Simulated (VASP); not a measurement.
# FePSe3 with r2SCAN: from relaxation to properties

Aim: relax FePSe3 with r2SCAN, compute its properties on that cell and hold them against experiment. The steps: relaxing cell and atoms (r2SCAN), second relaxation, density, ELF and potential (r2SCAN), bands along the symmetry lines (r2SCAN), density of states (r2SCAN) and vibrations at Γ (r2SCAN). The start is a computed cell from the Materials Project.

Program: VASP 6.6.1. Level of theory: r2SCAN, spin-polarised from a ferromagnetic start; plane waves and PAW (Fe, P, Se). Results are calculated unless marked as measured.

The experiments to compare with:

“Insulator-metal-superconductor transition in medium-entropy van der Waals compound MEPSe3 (ME=Fe, Mn, Cd, and In) under high pressures” (2022, arxiv:2207.08589) reports for FePSe3, trigonal layered MPX3, by powder XRD, Rietveld (CVT-grown crystals, 300 K): lattice constant a (a, hexagonal setting, undoped end member) 6.26 Å [endpoint of a range quoted for the four-sample series]; lattice constant c (c, hexagonal setting, undoped end member) 19.8 Å [endpoint of a range quoted for the four-sample series, given to only 0.1 Å].

Most raw output is cut from this account.

## (1) Starting point

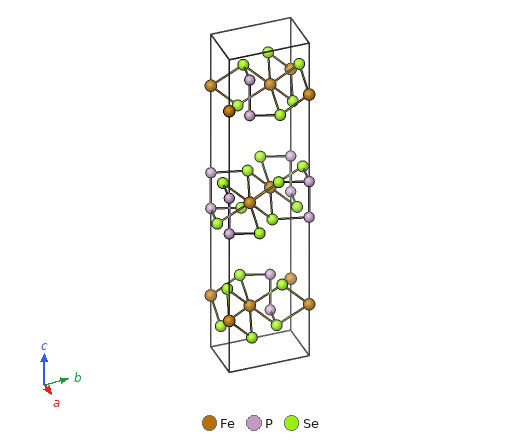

The starting structure, seen slightly off an axis (iron orange, phosphorus pink, selenium green). This picture shows the conventional cell, with its axes. Bonds to atoms that aren't drawn are left out. Some periodic images of atoms are drawn too.

Coordinates:

```xyz
10
Lattice="3.0831 1.7800 6.3461 -3.0831 1.7800 6.3461 0.0000 -3.5601 6.3461" Properties=species:S:1:pos:R:3 pbc="T T T"
Fe    0.0000    0.0000    3.1319
Fe    0.0000    0.0000   15.9063
P     0.0000    0.0000    8.4335
P     0.0000    0.0000   10.6047
Se    2.3211   -0.0309    8.0927
Se   -1.1873   -1.9946    8.0927
Se   -1.1337    2.0256    8.0927
Se   -2.3211    0.0309   10.9455
Se    1.1873    1.9946   10.9455
Se    1.1337   -2.0256   10.9455
```

## (2) Relaxing cell and atoms (r2SCAN)

The start need not lie at this functional's minimum. ISIF = 3 frees volume, shape and positions, and EDIFFG sets the threshold on forces and stress at which the search stops. r2SCAN adds the kinetic-energy density, costs more than a GGA and is run with LASPH.

Input file INCAR:

```
SYSTEM = FePSe3
PREC = Accurate
ENCUT = 400
EDIFF = 1E-06
NELM = 100
ISMEAR = 0
SIGMA = 0.05
LREAL = .FALSE.
ALGO = Normal
METAGGA = R2SCAN
LASPH = .TRUE.
NBANDS = 50
ISPIN = 2
MAGMOM = 3 3 0 0 0 0 0 0 0 0
LMAXMIX = 4
LORBIT = 11
LWAVE = .FALSE.
LCHARG = .FALSE.
KPAR = 8
IBRION = 2
NSW = 60
ISIF = 3
EDIFFG = -0.01
```

Input file POSCAR:

```
FePSe3
1.0
    3.0830958200      1.7800262016      6.3460730530
   -3.0830958200      1.7800262016      6.3460730530
    0.0000000000     -3.5600524032      6.3460730530
Fe P Se
2 2 6
Direct
    0.1645080000      0.1645080000      0.1645080000
    0.8354920000      0.8354920000      0.8354920000
    0.4429760000      0.4429760000      0.4429760000
    0.5570240000      0.5570240000      0.5570240000
    0.7986000000      0.0457630000      0.4308700000
    0.0457630000      0.4308700000      0.7986000000
    0.4308700000      0.7986000000      0.0457630000
    0.2014000000      0.9542370000      0.5691300000
    0.9542370000      0.5691300000      0.2014000000
    0.5691300000      0.2014000000      0.9542370000
```

Input file KPOINTS:

```
Automatic mesh
0
Gamma
5 5 5
0 0 0
```

PAW data sets: Fe, P and Se (PBE family, release 64).

Command:

```
$ mpirun -np 8 vasp_std
```

The job ended after 74 min (8 MPI ranks of Intel Xeon 6975P-C (Granite Rapids), shared host; peak memory 5.2 GiB).

The magnetic state follows from one typed start and may not be the lowest. Experiment finds antiferromagnetic order in this phase (below 122 K, arxiv:2207.08589), so this ferromagnetic run describes another state. The bonds form layers, held to each other by dispersion, which r2SCAN holds only at short range, so the spacing between them may come out too wide. This mesh shows a gap, but another run on the same cell finds none, so it misses the points where the bands meet. The PAW data sets were made with PBE, which is usual practice but a small mismatch for other functionals. After so large a change of volume the plane waves of the start cell no longer fit, so the final stress carries a basis-set error. The run keeps the 6 symmetry operations of its start, so it cannot find a distortion of lower symmetry.

Step by step (22 of 42):

| step | energy less that of the first step (eV) | largest force (eV/Å) | pressure (GPa) | volume (Å³) |
| --- | --- | --- | --- | --- |
| 1 | 0.0000 | 0.7793 | 2.99 | 208.96 |
| 3 | -0.1344 | 0.5764 | -0.89 | 217.93 |
| 5 | -0.3896 | 0.7310 | -1.02 | 218.93 |
| 7 | -0.3849 | 3.0524 | 7.67 | 221.84 |
| 9 | -1.0053 | 1.8458 | 4.20 | 220.51 |
| 11 | -1.0576 | 2.0006 | 4.13 | 222.31 |
| 13 | -1.1064 | 1.9946 | 3.76 | 223.76 |
| 15 | -1.3828 | 1.3030 | 0.70 | 230.90 |
| 17 | -1.4431 | 0.6867 | -1.21 | 236.27 |
| 19 | -1.4874 | 0.0885 | -0.53 | 233.92 |
| 21 | -1.4926 | 0.2041 | -0.23 | 232.93 |
| 22 | -1.4977 | 0.1101 | -0.08 | 232.49 |
| 24 | -1.5022 | 0.1231 | 0.26 | 231.58 |
| 26 | -1.5054 | 0.0489 | -0.26 | 232.46 |
| 28 | -1.5063 | 0.0328 | -0.06 | 232.00 |
| 30 | -1.5065 | 0.0416 | -0.02 | 231.73 |
| 32 | -1.5065 | 0.0488 | 0.03 | 231.69 |
| 34 | -1.5067 | 0.0233 | 0.04 | 231.66 |
| 36 | -1.5068 | 0.0122 | 0.06 | 231.58 |
| 38 | -1.5068 | 0.0190 | -0.04 | 231.94 |
| 40 | -1.5068 | 0.0137 | -0.02 | 231.83 |
| 42 | -1.5070 | 0.0069 | 0.02 | 232.09 |

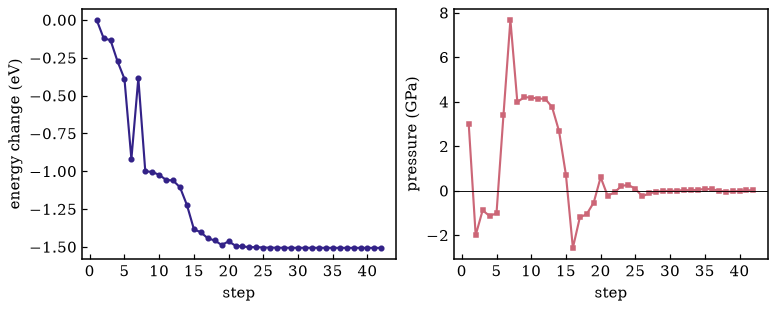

Energy and pressure along the relaxation.

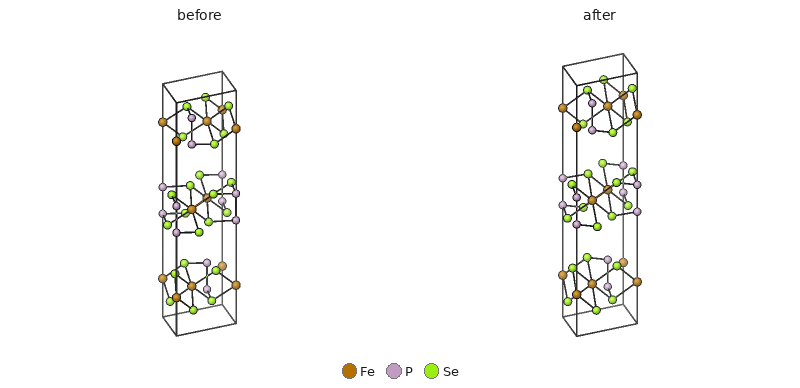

The structure before and after the relaxation, drawn at the same scale. Bonds to atoms that aren't drawn are left out.

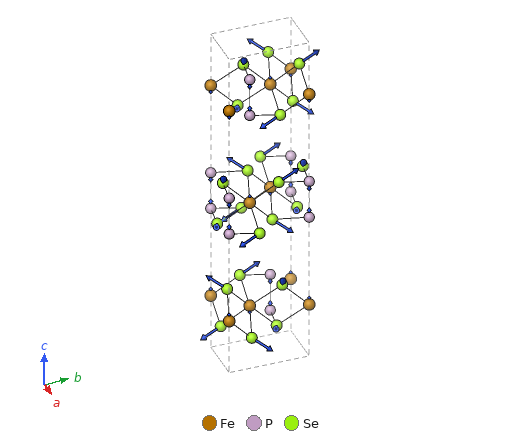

Displacements in the relaxation, exaggerated, measured against the changing cell; the longest in the cell stands for 0.25 Å. Bonds to atoms that aren't drawn are left out. Some periodic images of atoms are drawn too.

| conventional cell, symmetrised | before | after | change |
| --- | --- | --- | --- |
| a (Å) | 6.166 | 6.267 | +1.6 % |
| b (Å) | 6.166 | 6.267 | +1.6 % |
| c (Å) | 19.038 | 20.468 | +7.5 % |
| volume (Å³/atom) | 20.90 | 23.21 | +11.1 % |

The atoms that moved most (Å, as changes of fractional coordinates times the final cell):

| atom | dx | dy | dz | length |
| --- | --- | --- | --- | --- |
| Se9 | -0.140 | -0.180 | 0.105 | 0.251 |
| Se6 | 0.140 | 0.180 | -0.105 | 0.251 |
| Se8 | 0.226 | -0.032 | 0.105 | 0.251 |
| Se5 | -0.226 | 0.032 | -0.105 | 0.251 |
| Se10 | -0.085 | 0.212 | 0.105 | 0.251 |
| Se7 | 0.085 | -0.212 | -0.105 | 0.251 |
| P3 | 0.000 | 0.000 | 0.067 | 0.067 |
| P4 | 0.000 | 0.000 | -0.067 | 0.067 |

Final coordinates:

```xyz
10
Lattice="3.1337 1.8093 6.8225 -3.1337 1.8093 6.8225 0.0000 -3.6185 6.8225" Properties=species:S:1:pos:R:3 pbc="T T T"
Fe    0.0000    0.0000    3.4120
Fe    0.0000    0.0000   17.0556
P     0.0000    0.0000    9.1339
P     0.0000    0.0000   11.3337
Se    2.1333    0.0003    8.5958
Se   -1.0664   -1.8476    8.5958
Se   -1.0669    1.8473    8.5958
Se   -2.1333   -0.0003   11.8718
Se    1.0664    1.8476   11.8718
Se    1.0669   -1.8473   11.8718
```

This step gave:

* electrons: 62
* bands: 50
* irreducible k-points: 23
* symmetry operations: 6
* free energy (TOTEN): -134.9732 eV
* energy at zero smearing: -134.9710 eV
* Fermi energy: 3.607 eV
* pressure: 0.01786 GPa
* moment of the cell, from the last line of the log: 8 μB
* SCF cycles over all ionic steps: 363

Spin moment in the PAW sphere by atom:

| atom | spin moment in the PAW sphere (μB) |
| --- | --- |
| Fe1 | 3.50 |
| Fe2 | 3.50 |
| P3 | -0.01 |
| P4 | -0.01 |
| Se5 | 0.10 |
| Se6 | 0.10 |
| Se7 | 0.10 |
| Se8 | 0.10 |
| Se9 | 0.10 |
| Se10 | 0.10 |

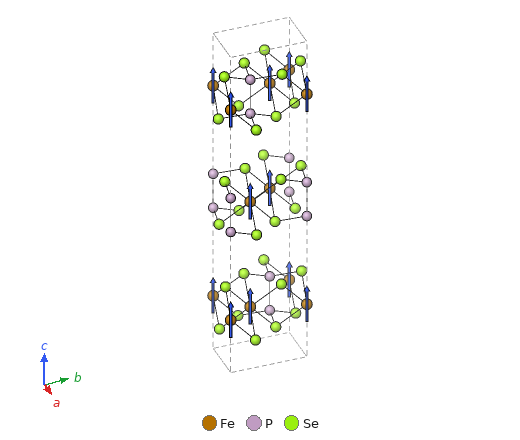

Spin moment in the PAW sphere as arrows, the longest 3.50 μB. Up and down stand for the sign. Arrows give size and sign along the axis of quantisation, drawn up and down the page. Some periodic images of atoms are drawn too.

It ends with a largest force of 0.007 eV/Å and a pressure of 0.02 GPa.

## (3) Second relaxation

The basis stayed that of the start cell while the cell moved. A rerun from the cell reached resets it; the error of the finite cutoff stays. The mesh changes with the cell too.

INCAR is that of step 2.

Input file POSCAR:

```
FePSe3
1.0
    3.1337250483      1.8092555378      6.8225313530
   -3.1337237818      1.8092577314      6.8225313530
   -0.0000012665     -3.6185132692      6.8225313530
Fe P Se
2 2 6
Direct
    0.1667007289      0.1667007289      0.1667007289
    0.8332992711      0.8332992711      0.8332992711
    0.4462636254      0.4462636254      0.4462636254
    0.5537363746      0.5537363746      0.5537363746
    0.7603686243      0.0796234586      0.4199145506
    0.0796234586      0.4199145506      0.7603686243
    0.4199145506      0.7603686243      0.0796234586
    0.2396313757      0.9203765414      0.5800854494
    0.9203765414      0.5800854494      0.2396313757
    0.5800854494      0.2396313757      0.9203765414
```

Input file KPOINTS:

```
Automatic mesh
0
Gamma
4 4 4
0 0 0
```

Command:

```
$ mpirun -np 8 vasp_std
```

It took 2.9 min on 8 MPI ranks; peak memory 4.6 GiB; 23 min of CPU time.

Little changed from the start: no atom moved by 0.005 Å and no cell edge by 0.1 %.

This step gave:

* irreducible k-points: 14
* free energy (TOTEN): -134.9824 eV
* energy at zero smearing: -134.9796 eV
* Fermi energy: 3.581 eV
* pressure: 0.03861 GPa
* moment of the cell, from the last line of the log: 8.000 μB
* SCF cycles over all ionic steps: 19

It ends with a largest force of 0.010 eV/Å and a pressure of 0.04 GPa. The volume moved by under 0.01 %: the run met its threshold at the first step.

## (4) Density, ELF and potential (r2SCAN)

The relaxed cell gets a fresh self-consistent run, on a basis set for its own volume, to fix the density and to check the remaining stress.

INCAR: that of step 3 with these lines changed.

```diff
@@ -17,7 +17,5 @@
 LWAVE = .FALSE.
-LCHARG = .FALSE.
-KPAR = 8
-IBRION = 2
-NSW = 60
-ISIF = 3
-EDIFFG = -0.01
+LCHARG = .TRUE.
+ISIF = 2
+LELF = .TRUE.
+LVHAR = .TRUE.
```

POSCAR is that of step 3.

KPOINTS is that of step 3.

Command:

```
$ mpirun -np 8 vasp_std
```

Run time: 2.8 min. Hardware: 8 MPI ranks; peak memory 1.6 GiB.

With spin, VASP writes an ELF for each channel.

Numbers from this step:

```
SCF cycles : 19
bands      : 56
pressure   : 0.03750 GPa
```

Valence electrons inside each PAW sphere by angular momentum. Sphere charges, by row:

| atom | s (e) | p (e) | d (e) | tot (e) |
| --- | --- | --- | --- | --- |
| Fe1 | 0.308 | 0.334 | 6.02 | 6.662 |
| Fe2 | 0.308 | 0.334 | 6.02 | 6.662 |
| P3 | 1.008 | 1.402 | 0 | 2.41 |
| P4 | 1.008 | 1.402 | 0 | 2.41 |
| Se5 | 1.475 | 2.371 | 0.05 | 3.896 |
| Se6 | 1.475 | 2.371 | 0.05 | 3.896 |
| Se7 | 1.475 | 2.371 | 0.05 | 3.896 |
| Se8 | 1.475 | 2.371 | 0.05 | 3.896 |
| Se9 | 1.475 | 2.371 | 0.05 | 3.896 |
| Se10 | 1.475 | 2.371 | 0.05 | 3.896 |

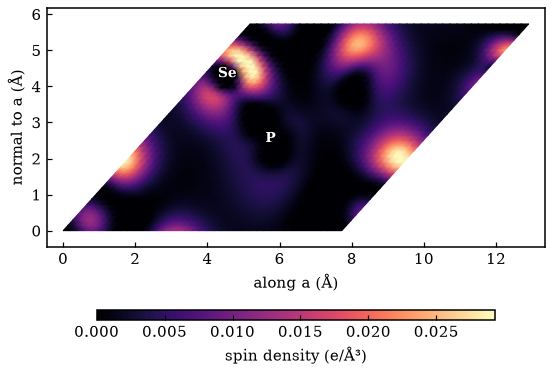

Spin density in the ac plane of the cell as run, not the conventional one, at fractional y = 0.420, with atoms of P and Se within 0.2 Å of it.

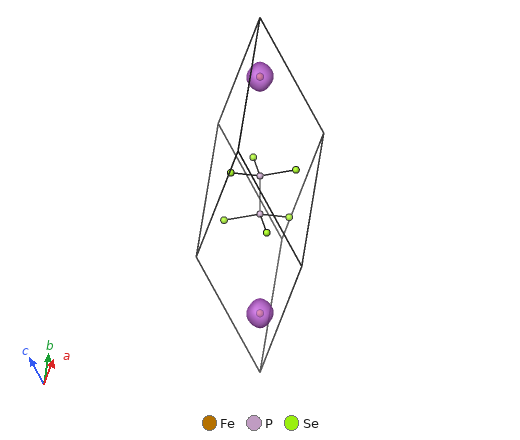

Surface of spin density = 0.44 e/Å³, which holds about 70 % of the integral of its size. Drawn on the cell as run, not the conventional one. Bonds to atoms that aren't drawn are left out.

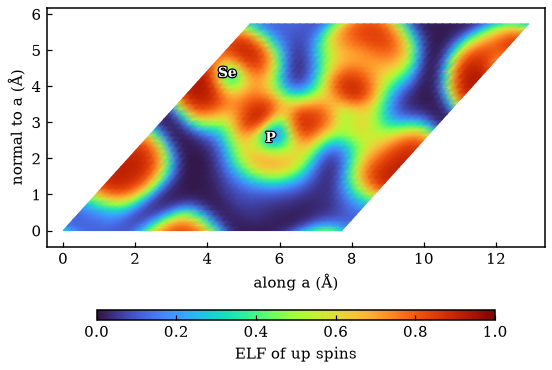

ELF of up spins in the ac plane of the cell as run, not the conventional one, at fractional y = 0.420, with atoms of P and Se within 0.2 Å of it. It is the smooth field of the valence electrons, not physical close to the nuclei.

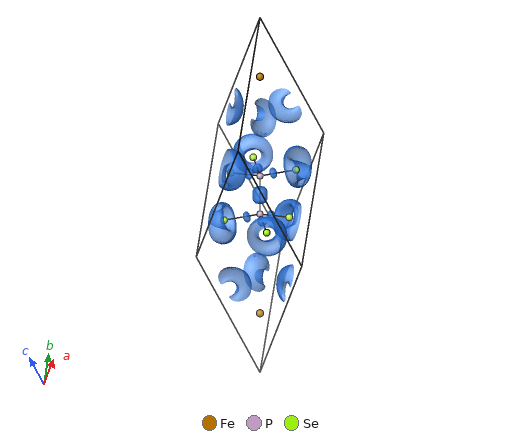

Surface of ELF of up spins = 0.85. Drawn on the cell as run, not the conventional one. Bonds to atoms that aren't drawn are left out.

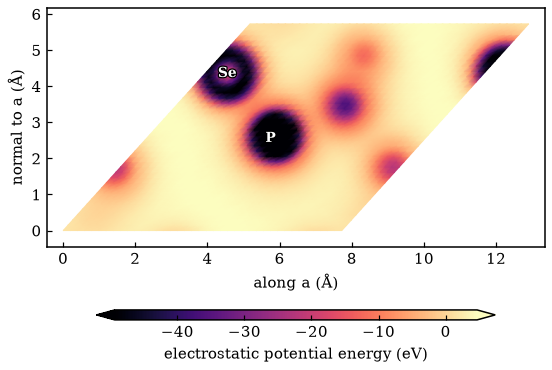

Electrostatic potential energy in the ac plane of the cell as run, not the conventional one, at fractional y = 0.420, with atoms of P and Se within 0.2 Å of it. With pseudopotentials it is smooth inside the atoms' cores, unlike the true potential.

In this run the pressure is 0.04 GPa, small enough to go on.

## (5) Bands along the symmetry lines (r2SCAN)

The mesh alone shows little of the dispersion and can miss band extrema, so KPOINTS_OPT adds a path through the symmetry points after the self-consistent cycle.

Input file INCAR:

```
SYSTEM = FePSe3
PREC = Accurate
ENCUT = 400
EDIFF = 1E-06
NELM = 100
ISMEAR = 0
SIGMA = 0.05
LREAL = .FALSE.
ALGO = Normal
METAGGA = R2SCAN
LASPH = .TRUE.
NBANDS = 65
ISPIN = 2
MAGMOM = 3.496 3.496 -0.01 -0.01 0.098 0.098 0.098 0.098 0.098 0.098
LMAXMIX = 4
LORBIT = 11
LWAVE = .FALSE.
LCHARG = .FALSE.
KPAR = 8
```

POSCAR is that of step 4.

KPOINTS is that of step 4.

Input file KPOINTS_OPT:

```
Line mode
12
Line-mode
Reciprocal
  0.00000000   0.00000000   0.00000000 GAMMA
  0.50000000   0.00000000   0.00000000 L

  0.50000000   0.00000000   0.00000000 L
  0.50000000   0.21354995  -0.21354995 B1

  0.78645005   0.50000000   0.21354995 B
  0.50000000   0.50000000   0.50000000 Z

  0.50000000   0.50000000   0.50000000 Z
  0.00000000   0.00000000   0.00000000 GAMMA

  0.00000000   0.00000000   0.00000000 GAMMA
  0.35677497   0.00000000  -0.35677497 X

  0.64322503   0.35677497   0.00000000 Q
  0.50000000   0.50000000   0.00000000 F

  0.50000000   0.50000000   0.00000000 F
  0.64322503   0.64322503   0.21354995 P1

  0.64322503   0.64322503   0.21354995 P1
  0.50000000   0.50000000   0.50000000 Z

  0.50000000   0.00000000   0.00000000 L
  0.78645005   0.35677497   0.35677497 P
```

Command:

```
$ mpirun -np 8 vasp_std
```

Run time: 13 min. Hardware: 8 MPI ranks; peak memory 5.2 GiB.

The k-mesh is coarse for a metal. Spin-orbit coupling is off here; it would split degenerate levels.

This step gave:

```yaml
bands: 65
pressure: 0.03887 GPa
metallic: yes
```

Spin up. The electronic bands at the labelled points (eV, zero at the Fermi level; v1 is the highest filled band, c1 the lowest empty one):

| point | v4 | v3 | v2 | v1 | c1 | c2 | c3 | c4 |
| --- | --- | --- | --- | --- | --- | --- | --- | --- |
| Γ | -1.17 | -1.17 | -0.48 | -0.48 | 1.50 | 1.83 | 2.56 | 2.56 |
| L | -1.45 | -1.16 | -0.81 | -0.53 | 1.90 | 2.00 | 2.30 | 2.83 |
| B1 | -1.55 | -1.16 | -0.76 | -0.30 | 1.41 | 1.72 | 2.43 | 2.64 |
| jump to B | -1.55 | -1.16 | -0.76 | -0.30 | 1.41 | 1.72 | 2.43 | 2.64 |
| Z | -1.40 | -1.40 | -0.51 | -0.51 | 1.73 | 1.87 | 2.74 | 2.74 |
| Γ | -1.17 | -1.17 | -0.48 | -0.48 | 1.50 | 1.83 | 2.56 | 2.56 |
| X | -1.54 | -1.03 | -0.89 | -0.24 | 1.34 | 1.69 | 2.42 | 2.55 |
| jump to Q | -1.54 | -1.03 | -0.89 | -0.24 | 1.34 | 1.69 | 2.42 | 2.55 |
| F | -1.65 | -1.20 | -0.59 | -0.49 | 1.78 | 1.96 | 2.52 | 3.11 |
| P1 | -1.47 | -1.21 | -0.64 | -0.54 | 1.89 | 1.99 | 2.52 | 3.06 |
| Z | -1.40 | -1.40 | -0.51 | -0.51 | 1.73 | 1.87 | 2.74 | 2.74 |
| jump to L | -1.45 | -1.16 | -0.81 | -0.53 | 1.90 | 2.00 | 2.30 | 2.83 |
| P | -1.47 | -1.21 | -0.64 | -0.54 | 1.89 | 1.99 | 2.52 | 3.06 |

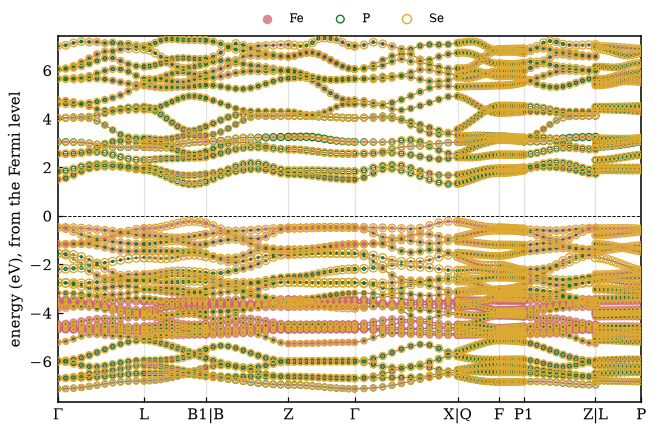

Electronic bands along the path; dots are coloured as in the legend, and their area grows with the weight.

Spin down. Electronic bands along the path, in eV, zero at the Fermi level; # counts the bands kept:

| point | #16 | #17 | #18 | #19 | #20 | #21 | #22 | #23 |
| --- | --- | --- | --- | --- | --- | --- | --- | --- |
| Γ | -1.50 | -1.50 | -0.11 | -0.11 | 0.31 | 0.31 | 0.74 | 1.24 |
| L | -2.10 | -1.66 | -0.53 | -0.13 | 0.19 | 0.55 | 1.06 | 1.13 |
| B1 | -1.95 | -1.71 | -0.76 | -0.07 | -0.01 | 0.59 | 1.11 | 1.14 |
| jump to B | -1.95 | -1.71 | -0.76 | -0.07 | -0.01 | 0.59 | 1.11 | 1.14 |
| Z | -1.53 | -1.53 | -0.10 | -0.10 | 0.31 | 0.31 | 0.83 | 1.24 |
| Γ | -1.50 | -1.50 | -0.11 | -0.11 | 0.31 | 0.31 | 0.74 | 1.24 |
| X | -1.89 | -1.65 | -0.80 | -0.08 | -0.03 | 0.59 | 1.10 | 1.14 |
| jump to Q | -1.89 | -1.65 | -0.80 | -0.08 | -0.03 | 0.59 | 1.10 | 1.14 |
| F | -2.08 | -1.78 | -0.50 | -0.13 | 0.18 | 0.55 | 1.07 | 1.15 |
| P1 | -1.99 | -1.85 | -0.45 | -0.12 | 0.18 | 0.54 | 1.08 | 1.19 |
| Z | -1.53 | -1.53 | -0.10 | -0.10 | 0.31 | 0.31 | 0.83 | 1.24 |
| jump to L | -2.10 | -1.66 | -0.53 | -0.13 | 0.19 | 0.55 | 1.06 | 1.13 |
| P | -1.99 | -1.85 | -0.45 | -0.12 | 0.18 | 0.54 | 1.08 | 1.19 |

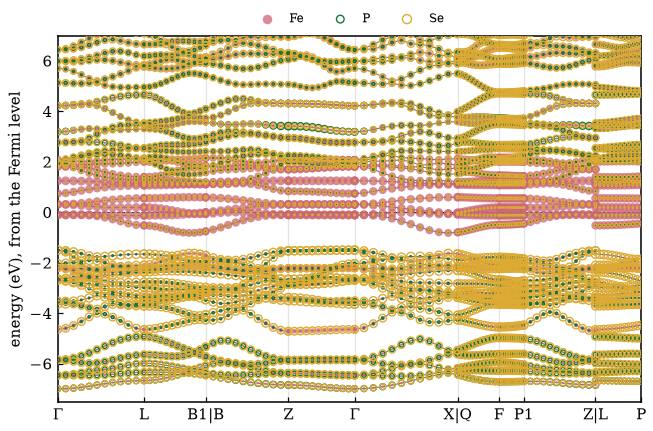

Electronic bands along the path; dots are coloured as in the legend, and their area grows with the weight.

There is no gap at this level.

[end of part 1 of 2]

[Lines on the potential files, build, host, timing and source positions are cut from VASP's logs without a mark.]

[Logs are printed without paths, hosts, clocks, repeated set-up lines and the standing remarks that a program may print on its own settings, such as how far it seeks lower states.]

[Hosts, paths, dates, database ids (printed as entryN), source tags and the programs' standing remarks are cut or masked in the printed files.]

[A measured line is paired with the nearest computed mode of its activity, which favours agreement.]

[In band tables of VASP the shares of atoms and orbitals are scaled to a sum of 1 inside the atoms' spheres.]
